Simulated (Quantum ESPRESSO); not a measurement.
# Infrared lines of AlN

AlN, cubic, space group F4̄3m (No. 216), a = 4.400 Å. Zone-centre modes computed with PBE in Quantum ESPRESSO (a plane-wave cutoff of 1252 eV and 12 × 12 × 12 k-points), at the computed lattice constants. Each line is drawn with a width of 6 cm⁻¹, chosen for the plot; the lines are those of transverse modes, and the longitudinal ones of polar modes lie higher.

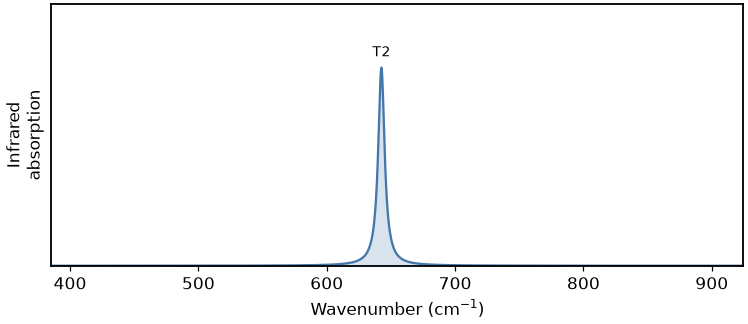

With two atoms in the primitive cell there are 3 optical modes. The two transverse ones lie at 642.6 cm⁻¹; the longitudinal one is lifted by its electric field.

AlN normally takes another structure (P6₃mc).

Measured cost of this study's runs, whether or not they are used above (PBE, AlN, 2 atoms, k-mesh 12×12×12, cutoff 92 Ry), on shared hosts:

| program | run | hardware | wall time |
| --- | --- | --- | --- |
| Quantum ESPRESSO's pw.x | SCF | 4 MPI ranks of Arm Neoverse V2 | 6.4 s |
| Quantum ESPRESSO's ph.x | phonons by linear response | 4 MPI ranks of Arm Neoverse V2 | 62 s |
| Quantum ESPRESSO's dynmat.x | zone-centre modes, IR and Raman | 1 thread of Arm Neoverse V2 | 0.51 s |

Each time is that of one step. Some steps read the files of earlier runs, which need not all be listed here.

[This study's Quantum ESPRESSO runs used version 7.5.]
